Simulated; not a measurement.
# Run report: NbIr, single-point calculation

- system: NbIr (2 atoms in the cell)
- method: DFT, PBEsol, PAW with the program's default frozen-core files, fully relativistic files with spin-orbit coupling; levels and slopes on a fine mesh

The structure derives from an entry of the Crystallography Open Database. It belongs to a series of runs on one base structure; here: spin-orbit coupling on, PAW files. Figures and captions count atoms from 1; the log counts them from 0 in places.

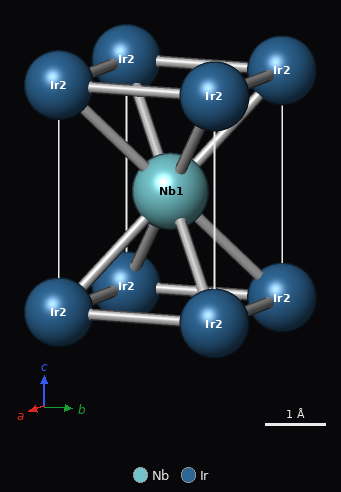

Fig. 1: The structure as given in the input (ball-and-stick view of the cell of the calculation, seen slightly off an axis; atoms are numbered from 1 in the order of the input).

## Input file
```yaml
crystal:
  lattice:
    - [2.83994236287, 0.0, 0.0]
    - [0.0, 2.83994236287, 0.0]
    - [0.0, 0.0, 3.8583712902]
  atoms:
    - { symbol: Nb, position: [0.5, 0.5, 0.5] }
    - { symbol: Ir, position: [0.0, 0.0, 0.0] }
kpoints:
  mp_grid: { grid: [14, 14, 10] }
scf:
  occupations: { method: fermi_dirac, width: 0.08 }
hamiltonian:
  xc: pbesol
  pseudopotentials: { kind: paw_fr }
magnetization:
  noncollinear: true
  spin_orbit: true
output:
  forces: true
  stress: true
  eigenvalues: true
  eigenstates:
    nscf_kmesh: { grid: [14, 14, 12] }
    de_dk: true
    e_range: [-14, 14]
checkpoint:
  write: ck
  write_wavefunctions: false
```

Machine: 1 thread of Intel Xeon (Sapphire Rapids), 64 GiB of memory available, shared host.

Launch command:
```bash
dft run input.yaml --threads 1 --pin off --max-ram 3072MiB --backend cpu --events-out ev --progress --plain --runs-dir out
```

## Output
```
Engine: dft, x86_64-unknown-linux-gnu
Pseudopotentials: kind: paw_fr
Pseudopotential: Nb, paw_fr, valence charge 13, recommended cutoff 420 eV (normal), Nb.paw#standard-fr
Pseudopotential: Ir, paw_fr, valence charge 17, recommended cutoff 420 eV (normal), Ir.paw#standard-fr
Functional definition: PBEsol
  exchange = pbesol_x
  correlation = pbesol_c
non-collinear run that drives no moment, with spin-orbit: no starting moment large enough to seed its density (crystal.atoms[].spin), no starting occupations that ask for one, no magnetisation constraint and no magnetic field, so the semilocal B_xc is pinned to zero
Crystal: 2 atoms, lattice volume = 31.119 Å³
Basis set: ecut = 420 eV, 617 PW (Γ), exchange–correlation on 40×40×54 points (8 copies of the dense FFT grid, shifted against one another)
Bands: 38, of which v1, the nominal top of the filled ones, is band 30 counted from 1 (29 counted from 0)
Symmetry: 16 space group operations + 16 with time reversal
Magnetic group: BNS 123.340 (UNI 1000), of the structure as read, at distance tolerance 3.1e-5 Å
k-points: 216 of 1960
Projection manifold: j_resolved (fully-relativistic pseudo-atomic orbitals)
Non-local potential: Nb, projectors of the file, l = 0: 3, l = 1: 4, l = 2: 4, l = 3: 2
Non-local potential: Ir, projectors of the file, l = 0: 3, l = 1: 4, l = 2: 4, l = 3: 2
PAW form: soft (Blöchl's): semilocal exchange-correlation on the pseudo side does not see the compensation charge
PAW frozen core: Nb, regenerated for the run's functional, and the local potential with it (the file was generated under x = pbe(κ = 0.804, μ = 0.2195149727645171), c = pbe(β = 0.06672455060314922))
PAW frozen core: Ir, regenerated for the run's functional, and the local potential with it (the file was generated under x = pbe(κ = 0.804, μ = 0.2195149727645171), c = pbe(β = 0.06672455060314922))
PAW one-centre angular grid: Nb, 590 points (default); XC on 64 Gauss nodes
PAW one-centre angular grid: Ir, 590 points (default); XC on 64 Gauss nodes
Initial density: superposition of atomic densities (chi_scale 0.1, normalization cell, long waves kept (reshape's long-wave potential 0.00 eV rms))
Initial wavefunctions: pseudopotential atomic-orbital guess
Functional: x = pbesol(κ = 0.804, μ = 0.12345679012345678), c = pbesol(β = 0.046)
SCF iter   1: F=—  HF=-16328.487474 eV  |F-HF|=—  |Δ(HF+E_count)|=         —  Δρ=8.55e-2  dr2=2.35e0  dr2_m=0.00e0 (ungated)  ethr=3.10e-3  |M|=0.00e0 ∫|m|=0.00e0 μB  |m|>n=0.0e0 m-floor=0.0e0 τ_xc=0.0e0  β_m=0.30  ⟨swp⟩=6.2  Hψ=18013  notcnv=0  defer=4
preconditioner: auto → none  [metal: Δε(μ)=0.009 eV  Ē_g=6.026 eV  σ=0.080 eV  W_gap=0.03  n_scr=6 (ndim 8)  ℏωp=24.9 eV  f_vac=0.000  D(μ)=1.89/eV (n_scr^D=20)  sad-step TF]
SCF iter   2: F=—  HF=-16328.090888 eV  |F-HF|=—  |Δ(HF+E_count)|=   3.97e-1  Δρ=5.55e-2  dr2=8.50e-1  dr2_m=0.00e0 (ungated)  ethr=3.10e-3  |M|=0.00e0 ∫|m|=0.00e0 μB  |m|>n=0.0e0 m-floor=0.0e0 τ_xc=0.0e0  β_m=0.51  ⟨swp⟩=2.1  Hψ=5777  notcnv=0  defer=220
SCF iter   3: F=—  HF=-16328.083385 eV  |F-HF|=—  |Δ(HF+E_count)|=   7.50e-3  Δρ=6.00e-2  dr2=2.52e0  dr2_m=0.00e0 (ungated)  ethr=2.83e-3  |M|=0.00e0 ∫|m|=0.00e0 μB  |m|>n=0.0e0 m-floor=0.0e0 τ_xc=0.0e0  β_m=0.30  ⟨swp⟩=2.4  Hψ=7106  notcnv=0  defer=218  recentre
SCF iter   4: F=—  HF=-16327.796221 eV  |F-HF|=—  |Δ(HF+E_count)|=   2.87e-1  Δρ=1.39e-2  dr2=4.73e-2  dr2_m=0.00e0 (ungated)  ethr=2.83e-3  |M|=0.00e0 ∫|m|=0.00e0 μB  |m|>n=0.0e0 m-floor=0.0e0 τ_xc=0.0e0  β_m=0.47  ⟨swp⟩=2.2  Hψ=6252  notcnv=0  defer=176
SCF iter   5: F=—  HF=-16327.787569 eV  |F-HF|=—  |Δ(HF+E_count)|=   8.65e-3  Δρ=2.05e-3  dr2=1.44e-3  dr2_m=0.00e0 (ungated)  ethr=1.58e-4  |M|=0.00e0 ∫|m|=0.00e0 μB  |m|>n=0.0e0 m-floor=0.0e0 τ_xc=0.0e0  β_m=0.62  ⟨swp⟩=2.1  Hψ=6575  notcnv=0  defer=158
SCF iter   6: F=—  HF=-16327.787493 eV  |F-HF|=—  |Δ(HF+E_count)|=   7.62e-5  Δρ=3.89e-4  dr2=4.10e-5  dr2_m=0.00e0 (ungated)  ethr=4.79e-6  |M|=0.00e0 ∫|m|=0.00e0 μB  |m|>n=0.0e0 m-floor=0.0e0 τ_xc=0.0e0  β_m=0.59  ⟨swp⟩=2.3  Hψ=6027  notcnv=0  defer=158
SCF iter   7: F=—  HF=-16327.787497 eV  |F-HF|=—  |Δ(HF+E_count)|=   4.91e-6  Δρ=8.99e-5  dr2=6.10e-7  dr2_m=0.00e0 (ungated)  ethr=1.37e-7  |M|=0.00e0 ∫|m|=0.00e0 μB  |m|>n=0.0e0 m-floor=0.0e0 τ_xc=0.0e0  β_m=0.72  ⟨swp⟩=2.5  Hψ=6570  notcnv=0  defer=158
SCF iter   8: F=—  HF=-16327.787499 eV  |F-HF|=—  |Δ(HF+E_count)|=   1.71e-6  Δρ=2.39e-5  dr2=3.47e-7  dr2_m=0.00e0 (ungated)  ethr=2.03e-9  |M|=0.00e0 ∫|m|=0.00e0 μB  |m|>n=0.0e0 m-floor=0.0e0 τ_xc=0.0e0  β_m=0.73  ⟨swp⟩=2.0  Hψ=7266  notcnv=0  defer=158
SCF iter   9: F=—  HF=-16327.787499 eV  |F-HF|=—  |Δ(HF+E_count)|=   4.11e-8  Δρ=2.59e-6  dr2=1.40e-9  dr2_m=0.00e0 (ungated)  ethr=1.16e-9  |M|=0.00e0 ∫|m|=0.00e0 μB  |m|>n=0.0e0 m-floor=0.0e0 τ_xc=0.0e0  β_m=0.84  ⟨swp⟩=1.6  Hψ=4329  notcnv=0  defer=158
SCF iter  10: F=—  HF=-16327.787499 eV  |F-HF|=—  |Δ(HF+E_count)|=  5.26e-10  Δρ=4.17e-7  dr2=4.40e-11  dr2_m=0.00e0 (ungated)  ethr=4.68e-12  |M|=0.00e0 ∫|m|=0.00e0 μB  |m|>n=0.0e0 m-floor=0.0e0 τ_xc=0.0e0  β_m=0.77  ⟨swp⟩=2.5  Hψ=7304  notcnv=0  defer=158
SCF iter  11: F=-16327.787499 eV  HF=-16327.787499 eV  |F-HF|=3.64e-12  |Δ(HF+E_count)|=  1.27e-11  Δρ=5.59e-8  dr2=6.53e-13  dr2_m=0.00e0 (ungated)  ethr=1.00e-12  |M|=0.00e0 ∫|m|=0.00e0 μB  |m|>n=0.0e0 m-floor=0.0e0 τ_xc=0.0e0  ⟨swp⟩=6.6  Hψ=16926  notcnv=0
the search or the solves at the SCF's close seem to have found levels that the self-consistency loop had missed (the run counts 2). By its estimate they hold under 1e-12 electrons; where the run keeps them, the occupations were computed again with them
SCF 1 converged in 11 iterations: F = -16327.787499 eV  dr2 = 6.53e-13
  greatest PAW one-centre occupation: 1.000 electrons in one spin orbital (limit 2), on the Ir atom at site 1 (counted from 0), in its partial waves of l = 0
```

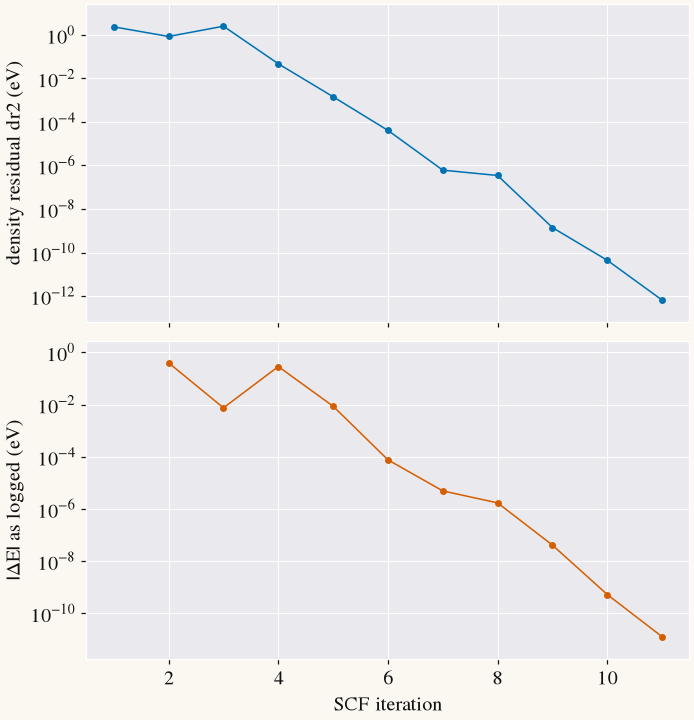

Fig. 2: Convergence of the self-consistent field: density residual dr2 and size of the energy change against the SCF iteration. The residual comes down, with one marked jump up, by a factor of about 3, at step 3.

```
NSCF: frozen V_eff on 252 k-points
SCF converged after 11 iterations
Magnetization: |M| = 0.0000 μB,  M = (+0.0000, +0.0000, +0.0000) μB
Absolute magnetization: 0.0000 μB (∫|m|)
  site 0: m = (+0.0000, +0.0000, +0.0000) μB, |m| = 0.0000 μB  (R = 1.15 Å)
  site 1: m = (+0.0000, +0.0000, +0.0000) μB, |m| = 0.0000 μB  (R = 1.15 Å)
Free energy (F): -16327.787499 eV
Harris-Foulkes:  -16327.787499 eV  (|F-HF|=3.64e-12)
Internal energy: -16327.752077 eV  (E = F + TS)
E sigma→0 (E₀):  -16327.769788 eV
Entropy (-TS):   -0.035422 eV (-17.711 meV/atom)
Fermi energy:    21.908701 eV
--- Per-component energies (eV) ---
  E_band       = -163.697485
  E_kinetic    = 1018.336236
  E_local      = -1841.540639  (includes V_loc(G=0)·N_el)
  E_nonlocal   = 188.301250
  E_hartree    = 662.499970
  E_xc         = -441.790561
  E_vxc        = -513.382900  (∫ρ·V_xc dr)
  E_paw        = -12131.920842  (= ΣΔE_a)
  E_vpaw       = -340.411423  (= ΣTr[D̂ρ^β])
  E_aug_tail   = 0.000072  (compensation charges beyond the density's cutoff)
  E_ewald      = -3782.097634
  E_core_change = 0.460071  (= ΣΔE_core)
  E_smearing   = -0.035422  (= −TS)
  E_closure    = 0.000000  (closes the sum)
  Σ components = -16327.787499   (vs F -16327.787499, Δ=0.00e0)
--- Forces (eV/Å), atoms counted from 1 ---
  atom   1  Nb     0.00000000     0.00000000     0.00000000
  atom   2  Ir     0.00000000     0.00000000     0.00000000
  max |Σ_I F_I| component: 7.89e-31 eV/Å
--- Stress (GPa, compression-positive) ---
       -0.184954       0.000000       0.000000
        0.000000      -0.184954       0.000000
        0.000000       0.000000       0.507254
  P = ⅓ Tr σ = 0.0458 GPa (0.458 kbar)
--- Band table (eV; the first three rows and the last of 216) ---
  k-point 0: bands = ["-69.9731", "-69.9731", "-36.8549", "-36.8549", "-32.7991", "-32.7991", "-23.3093", "-23.3093", "-23.1678", "-23.1678", "-10.0793", "-10.0793", "-8.0498", "-8.0498", "-7.6952", "-7.6952", "13.3162", "13.3162", "15.8716", "15.8716", "16.2613", "16.2613", "19.3884", "19.3884", "19.7216", "19.7216", "20.8699", "20.8699", "21.7685", "21.7685", "23.4395", "23.4395", "25.5421", "25.5421", "26.3494", "26.3494", "26.3511", "26.3511"]
  k-point 1: bands = ["-69.9731", "-69.9731", "-36.8552", "-36.8552", "-32.7989", "-32.7989", "-23.3081", "-23.3081", "-23.1676", "-23.1676", "-10.0834", "-10.0834", "-8.0575", "-8.0575", "-7.6962", "-7.6962", "13.4628", "13.4628", "15.9638", "15.9638", "16.3170", "16.3170", "19.4478", "19.4478", "19.7822", "19.7822", "20.7600", "20.7600", "21.7757", "21.7757", "23.2263", "23.2263", "25.1347", "25.1347", "26.0660", "26.0660", "26.2112", "26.2112"]
  k-point 2: bands = ["-69.9730", "-69.9730", "-36.8561", "-36.8561", "-32.7984", "-32.7984", "-23.3051", "-23.3051", "-23.1671", "-23.1671", "-10.0942", "-10.0942", "-8.0772", "-8.0772", "-7.6991", "-7.6991", "13.8810", "13.8810", "16.2256", "16.2256", "16.4762", "16.4762", "19.6127", "19.6127", "19.9326", "19.9326", "20.4769", "20.4769", "21.8125", "21.8125", "22.5630", "22.5630", "24.3018", "24.3018", "25.3516", "25.3516", "25.5726", "25.5726"]
  k-point 215: bands = ["-69.9493", "-69.9493", "-36.9287", "-36.9287", "-32.5649", "-32.5649", "-23.4729", "-23.4729", "-23.3640", "-23.3640", "-10.5428", "-10.5428", "-8.6302", "-8.6302", "-8.2744", "-8.2744", "17.1048", "17.1048", "18.1274", "18.1274", "18.1424", "18.1424", "18.5436", "18.5436", "19.4859", "19.4859", "19.9337", "19.9337", "20.6480", "20.6480", "23.3683", "23.3683", "24.4093", "24.4093", "27.9977", "27.9977", "28.6520", "28.6520"]
--- Fermi surface from the table of eigenstates, both spin states counted (twice the sheets' area in a run without spin) ---
  How far the three rows differ hints at the mesh's error and does not bound it.
  reading                E - E_F (eV)   area (Å⁻²)  resistivity times mean free path along x, y, z (Ω·m²), under one mean free path over the surface
  by tetrahedra               -0.0149       50.636  5.9285e-16  5.9285e-16  6.2679e-16
  by the states' slopes       -0.0077       54.449  5.3500e-16  5.3500e-16  6.2316e-16
  on every second point       -0.0202       49.349  6.1352e-16  6.1352e-16  6.3181e-16
```

## Summary

- outcome: converged
- space group (tolerance 0.01 Å): P4/mmm (123)
- electrons treated: 30
- free energy: −16327.7875 eV
- Fermi energy: 21.909 eV
- net moment of the cell: 0.00 μB
- integrated absolute moment: 0.00 μB
- pressure: 0.05 GPa
- largest force (length of the vector): under 0.001 eV/Å
- wall time: 87 s
- peak memory: 0.72 GiB
